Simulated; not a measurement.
# Relaxation around Zr on the Ti site in TiO₂

Zr on the Ti site in TiO₂, a crystal with space group I4₁/amd: charge state −1, in a supercell of 96 atoms whose total spin moment was set to 1 μB. The atoms were relaxed with r²SCAN.

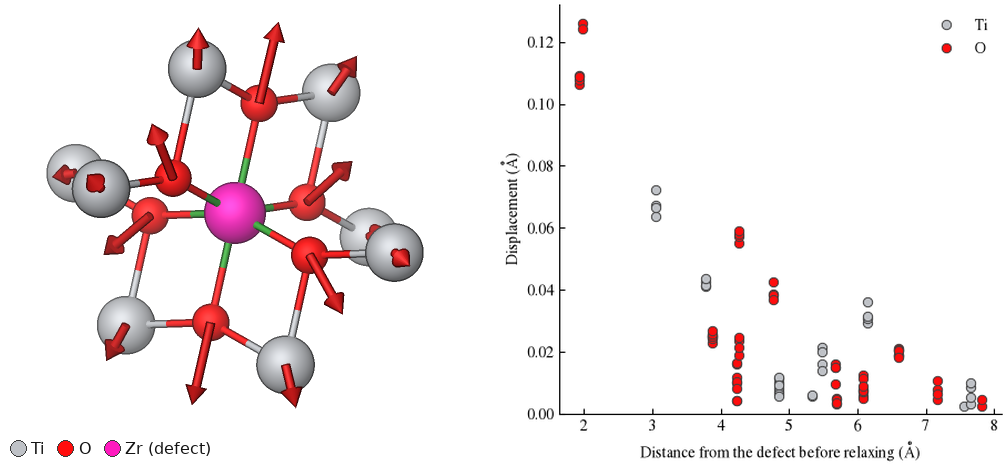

Left: the surroundings of the defect before relaxing, with arrows 12 times as long as the displacements. Right: how far each other atom moves.

The nearest neighbours of the Zr atom are six O. Their distance from it grows from 1.95 to 2.06 Å on average. The largest displacement of another atom is 0.13 Å; beyond 4.8 Å, half the shortest distance between a defect and its periodic image, no atom moves by more than 0.04 Å.

Cost of the run (relaxation of atoms, r2SCAN, spin-polarised, ZrTi31O64, 96 atoms, charge -1, k-mesh 1×1×1, cutoff 500 eV): 15 min of wall time on 4 threads of Arm Neoverse V2, shared host.
